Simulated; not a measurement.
Run report: HgTe, single-point calculation

The run: single-point calculation of HgTe (P3₂21, 6 atoms in the cell). Method and program: DFT PBEsol+D3(BJ), scalar-relativistic, plane waves, PAW, no spin polarisation.

The structure derives from a Materials Project entry. It belongs to a series of runs on one base structure; here: band edges sought over the zone. Figures and captions count atoms from 1; the log counts them from 0 in places.

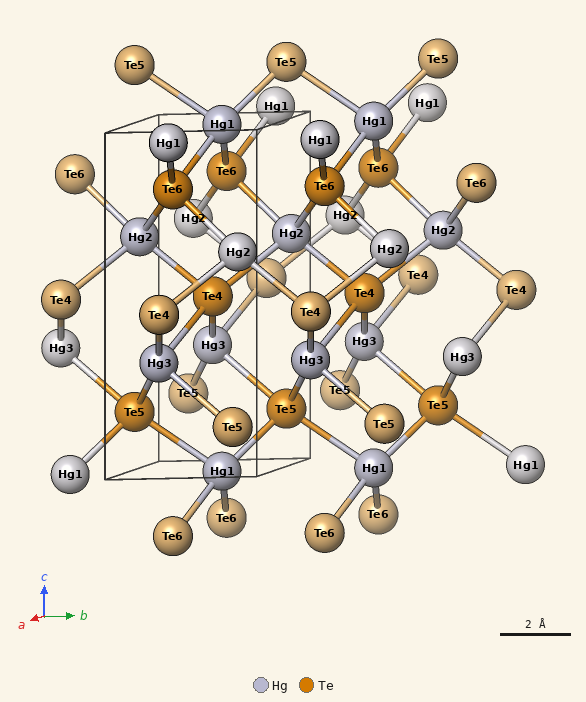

**Figure 1.** The input geometry (ball-and-stick view of the cell of the calculation, repeated 1 × 2 × 1, seen slightly off an axis; neighbours outside the cell are drawn fainter; atoms are numbered from 1 in the order of the input). Near neighbours in the crystal (not all of them lie inside the picture): Hg has 4 Te at 2.73 to 3.05 Å; Te has 4 Hg at 2.73 to 3.05 Å.

The input
```yaml
crystal:
  lattice:
    - [4.4416883286, 0.0, 0.0]
    - [-2.2208441643, 3.8466149283, 0.0]
    - [0.0, 0.0, 10.0912396284]
  atoms:
    - { symbol: Hg, position: [0.6452838364, 0.6452838364, 0.0] }
    - { symbol: Hg, position: [0.3547161636, 0.0, 0.6666666667] }
    - { symbol: Hg, position: [0.0, 0.3547161636, 0.3333333333] }
    - { symbol: Te, position: [0.5521777679, 0.5521777679, 0.5] }
    - { symbol: Te, position: [0.4478222321, 0.0, 0.1666666667] }
    - { symbol: Te, position: [0.0, 0.4478222321, 0.8333333333] }
basis:
  ecutwfc: 420
kpoints:
  mp_grid: { grid: [12, 12, 4] }
  band_path: { path: [VBM, CBM], npoints: 2 }
hamiltonian:
  xc: pbesol
  dispersion: d3bj
scf:
  occupations: { method: gaussian, width: 0.01 }
output:
  forces: true
  stress: true
  eigenvalues: true
checkpoint:
  read: start.run
  write: ck
  compress: false
  write_wavefunctions: false
  write_every: 100000
```

Machine: 1 thread of Arm Neoverse V2, 24 GiB of memory available, shared host.

Launched with:
```bash
dft run input.yaml --threads 1 --pin off --max-ram 2560MiB --backend cpu --events-out ev --progress --plain --runs-dir out
```

What the program printed
```
Engine: dft, aarch64-unknown-linux-gnu
Pseudopotentials: kind: paw
Pseudopotential: Hg, paw, valence charge 20, recommended cutoff 420 eV (normal), Hg.paw
Pseudopotential: Te, paw, valence charge 16, recommended cutoff 420 eV (normal), Te.paw
Functional definition: PBEsol
  exchange = pbesol_x
  correlation = pbesol_c
Crystal: 6 atoms, lattice volume = 172.414 Å³
Basis set: ecut = 420 eV, 3375 PW (Γ), exchange–correlation on 60×60×144 points (8 copies of the dense FFT grid, shifted against one another)
Bands: 65, of which v1, the nominal top of the filled ones, is band 54 counted from 1 (53 counted from 0)
Symmetry: 6 space group operations
Space group: P3221 (ITA 154), of the structure as read, at distance tolerance 5.6e-5 Å
k-points: 69 of 576 (time reversal used)
Non-local potential: Hg, projectors of the file, l = 0: 3, l = 1: 2, l = 2: 2, l = 3: 1
Non-local potential: Te, projectors of the file, l = 0: 2, l = 1: 2, l = 2: 2, l = 3: 2
PAW form: soft (Blöchl's): semilocal exchange-correlation on the pseudo side does not see the compensation charge
PAW frozen core: Hg, regenerated for the run's functional, and the local potential with it (the file was generated under x = pbe(κ = 0.804, μ = 0.2195149727645171), c = pbe(β = 0.06672455060314922))
PAW frozen core: Te, regenerated for the run's functional, and the local potential with it (the file was generated under x = pbe(κ = 0.804, μ = 0.2195149727645171), c = pbe(β = 0.06672455060314922))
PAW one-centre angular grid: Hg, 590 points (default); XC on 64 Gauss nodes
PAW one-centre angular grid: Te, 590 points (default); XC on 64 Gauss nodes
Initial density: read from a saved state, or passed on in memory by an earlier SCF of this step, an earlier step, the calling program or the single point that the run made first
Initial wavefunctions: pseudopotential atomic-orbital guess
Functional: x = pbesol(κ = 0.804, μ = 0.12345679012345678), c = pbesol(β = 0.046)
iter 1 solved again at ethr=1.66e-7 eV; its pass at ethr=3.10e-3 eV (dr2=1.79e-4 eV) is discarded
SCF iter   1: F=—  HF=-61711.658569 eV  |F-HF|=—  |Δ(HF+E_count)|=         —  Δρ=6.71e-7  dr2=7.07e-10  ethr=1.66e-7  ⟨swp⟩=4.3  Hψ=30914  notcnv=0
eigensolver tolerance schedule: the retry pair's looser diagonalisation over-reported the residual by 252813.77 of it (diagonalisation noise at an unbounded share of the residual, at the tolerance the schedule requests for it); recorded, not acted on — ethr = c·dr2/N_el stays at c = 1.0e-1
preconditioner: auto → Resta (q_TF=auto, 2.524 Å⁻¹)  ε∞=5.0  [insulator: Δε(μ)=0.335 eV  Ē_g=10.365 eV  σ=0.010 eV  W_gap=1.00  n_scr=50 (ndim 8)  ℏωp=20.8 eV  f_vac=0.028  D(μ)=0.00/eV (n_scr^D=0)  ε∞_Penn≈5.0]
SCF iter   2: F=—  HF=-61711.658549 eV  |F-HF|=—  |Δ(HF+E_count)|=   2.04e-5  Δρ=3.60e-7  dr2=1.92e-10  ethr=1.00e-12  ⟨swp⟩=7.4  Hψ=19193  notcnv=0
SCF iter   3: F=-61711.658549 eV  HF=-61711.658549 eV  |F-HF|=5.82e-11  |Δ(HF+E_count)|=  5.82e-11  Δρ=2.29e-7  dr2=7.69e-11  ethr=1.00e-12  ⟨swp⟩=1.0  Hψ=9246  notcnv=0
SCF 1 converged in 3 iterations: F = -61711.658549 eV  dr2 = 7.69e-11
  greatest PAW one-centre occupation: 1.000 electrons in one spin orbital (limit 2), on the Hg atom at site 2 (counted from 0), in its partial waves of l = 0
NSCF: frozen V_eff on 34 k-points
NSCF: frozen V_eff on 34 k-points
NSCF: frozen V_eff on 34 k-points
NSCF: frozen V_eff on 34 k-points
NSCF: frozen V_eff on 34 k-points
NSCF: frozen V_eff on 12 k-points
NSCF: frozen V_eff on 28 k-points
NSCF: frozen V_eff on 34 k-points
NSCF: frozen V_eff on 4 k-points
NSCF: frozen V_eff on 20 k-points
NSCF: frozen V_eff on 11 k-points
NSCF: frozen V_eff on 7 k-points
NSCF: frozen V_eff on 3 k-points
SCF converged after 3 iterations
Free energy (F): -61711.658549 eV
Harris-Foulkes:  -61711.658549 eV  (|F-HF|=5.82e-11)
Internal energy: -61711.658549 eV  (E = F + TS)
E sigma→0 (E₀):  -61711.658549 eV
Fermi energy:    11.128123 eV
--- Per-component energies (eV) ---
  E_band       = -2077.868075
  E_kinetic    = 2355.448903
  E_local      = -12381.581418  (includes V_loc(G=0)·N_el)
  E_nonlocal   = -695.261765
  E_hartree    = 6106.493731
  E_xc         = -1027.729015
  E_vxc        = -1098.653072  (∫ρ·V_xc dr)
  E_paw        = -43155.618743  (= ΣΔE_a)
  E_vpaw       = -2470.809340  (= ΣTr[D̂ρ^β])
  E_aug_tail   = 0.002169  (compensation charges beyond the density's cutoff)
  E_ewald      = -12913.056063
  E_disp       = -2.466747  (pairwise vdW)
  E_core_change = 2.110399  (= ΣΔE_core)
  E_smearing   = -0.000000  (= −TS)
  E_closure    = 0.000000  (closes the sum)
  Σ components = -61711.658549   (vs F -61711.658549, Δ=0.00e0)
--- Forces (eV/Å), atoms counted from 1 ---
  atom   1  Hg    -0.00114255    -0.00197895     0.00000000
  atom   2  Hg     0.00228509     0.00000000    -0.00000000
  atom   3  Hg    -0.00114255     0.00197895    -0.00000000
  atom   4  Te     0.00054351     0.00094138    -0.00000000
  atom   5  Te    -0.00108702    -0.00000000    -0.00000000
  atom   6  Te     0.00054351    -0.00094138     0.00000000
  max |Σ_I F_I| component: 5.29e-17 eV/Å
--- Stress (GPa, compression-positive) ---
       -0.988326       0.000000      -0.000000
        0.000000      -0.988326       0.000000
       -0.000000       0.000000      -1.005234
  P = ⅓ Tr σ = -0.9940 GPa (-9.940 kbar)
--- Band table (eV; the first three rows and the last of 69) ---
  k-point 0: bands = ["-104.0545", "-104.0545", "-104.0545", "-52.5251", "-52.5251", "-52.5250", "-52.4111", "-52.4111", "-52.4108", "-52.4089", "-52.4088", "-52.4088", "-25.8161", "-25.8161", "-25.8151", "-25.8146", "-25.8146", "-25.8146", "-25.7638", "-25.7638", "-25.7637", "-25.7216", "-25.7215", "-25.7215", "-25.7199", "-25.7199", "-25.7196", "-1.5031", "-0.5278", "-0.5278", "3.4410", "3.4410", "3.6507", "3.6712", "3.6712", "3.8089", "3.9793", "3.9793", "3.9950", "4.1206", "4.1206", "4.1552", "4.2191", "4.2191", "4.2378", "6.1179", "6.1179", "9.2781", "9.5636", "9.7657", "9.7657", "10.7245", "10.7730", "10.7730", "11.3995", "13.1167", "13.1167", "14.3531", "14.3531", "14.9563", "15.3841", "15.3841", "16.2670", "17.6122", "17.8667"]
  k-point 1: bands = ["-104.0545", "-104.0545", "-104.0545", "-52.5251", "-52.5251", "-52.5250", "-52.4111", "-52.4110", "-52.4108", "-52.4089", "-52.4089", "-52.4088", "-25.8161", "-25.8160", "-25.8154", "-25.8150", "-25.8144", "-25.8144", "-25.7638", "-25.7638", "-25.7637", "-25.7216", "-25.7216", "-25.7215", "-25.7200", "-25.7198", "-25.7196", "-1.4330", "-0.9112", "-0.1769", "3.2231", "3.5287", "3.6190", "3.6433", "3.7901", "3.8401", "3.9460", "3.9864", "3.9901", "4.0946", "4.1371", "4.1620", "4.2103", "4.2372", "4.2470", "5.6508", "6.8661", "8.7445", "9.5892", "9.7352", "9.7472", "10.7230", "10.8289", "10.8960", "11.7193", "12.9190", "13.0542", "13.9893", "14.9389", "14.9539", "15.2680", "15.7879", "16.4113", "17.3929", "17.4226"]
  k-point 2: bands = ["-104.0545", "-104.0545", "-104.0545", "-52.5252", "-52.5251", "-52.5251", "-52.4111", "-52.4109", "-52.4109", "-52.4089", "-52.4089", "-52.4088", "-25.8160", "-25.8158", "-25.8158", "-25.8151", "-25.8143", "-25.8143", "-25.7638", "-25.7638", "-25.7638", "-25.7216", "-25.7216", "-25.7215", "-25.7200", "-25.7197", "-25.7197", "-1.2286", "-1.2286", "-0.0239", "3.0967", "3.5697", "3.5697", "3.6489", "3.8632", "3.8632", "3.9273", "3.9762", "3.9762", "4.1078", "4.1078", "4.1772", "4.2133", "4.2506", "4.2506", "5.4953", "7.7958", "7.7958", "9.6675", "9.6675", "9.7165", "10.7824", "10.7824", "10.9607", "12.3949", "12.3949", "12.9814", "13.8944", "14.9652", "14.9652", "16.1027", "16.1245", "16.1245", "17.0050", "17.0164"]
  k-point 68: bands = ["-104.0545", "-104.0545", "-104.0545", "-52.5252", "-52.5251", "-52.5251", "-52.4110", "-52.4110", "-52.4110", "-52.4090", "-52.4090", "-52.4089", "-25.8167", "-25.8153", "-25.8153", "-25.8145", "-25.8145", "-25.8142", "-25.7632", "-25.7632", "-25.7631", "-25.7214", "-25.7212", "-25.7212", "-25.7199", "-25.7199", "-25.7191", "-0.4015", "-0.4015", "-0.2680", "3.2650", "3.7989", "3.7989", "3.8771", "3.9108", "3.9108", "3.9201", "4.0167", "4.0167", "4.2382", "4.2505", "4.2505", "4.3789", "4.4391", "4.4391", "5.4773", "6.0170", "6.0170", "7.9145", "7.9145", "8.2415", "8.2415", "8.7307", "9.9158", "12.7085", "13.1528", "13.1528", "14.8249", "15.1216", "15.1216", "16.7609", "17.2693", "17.2693", "17.3942", "18.5776"]
```

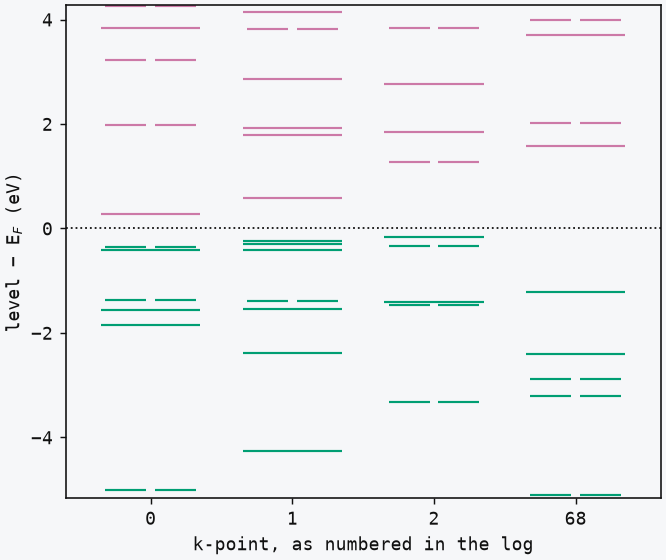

**Figure 2.** Kohn–Sham levels near the Fermi level (dotted) at the few k-points that the log prints; levels within 0.02 eV of each other stand side by side. Among these points the highest filled and lowest empty levels are 0.44 eV apart; the gap on the full mesh, 0.34 eV, has an edge at a point that isn't printed.

Results in brief

```csv
quantity,value
outcome,converged
space group (tolerance 0.01 Å),P3₂21 (154)
electrons treated,108
free energy,−61711.6585 eV
Fermi energy,11.128 eV
gap on the k-point mesh,0.34 eV
gap on the band path,0.34 eV
pressure,−0.99 GPa
largest force (length of the vector),0.002 eV/Å
wall time,4 min
peak memory,0.72 GiB
```

Spin–orbit coupling is left out, which matters for Hg.
